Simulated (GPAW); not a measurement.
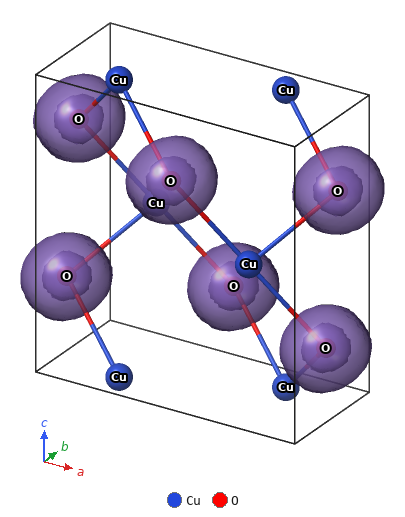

CuO. Isosurface of the ELF at 0.75 (purple), seen slightly off an axis. Core shells and regions of very low density are left out. Sticks mark near contacts.

Space group C2/c.

These are results of GPAW 26.7.0, Kohn-Sham DFT of a periodic cell, PBEsol, PAW data sets made by gpaw-setup for the functional, not measurements.

**Identify the bonds, lone pairs and shells in this picture.**

The surface consists of four regions wrapped around O (the valence shell of each), counted in one cell of 8 atoms. Any copies at cell faces, edges or corners count once. Profiles from the grid: Cu–O (1.95 Å): the ELF peaks at about 0.85 in the valence shell of O, 0.6 Å from its nucleus, and is about 0.20 at the midpoint; no localised pair shows between them.

The PBEsol single point behind this (4 atoms in its input) took 5.1 min of wall time on one thread of Arm Neoverse V2. The host was shared with other jobs.
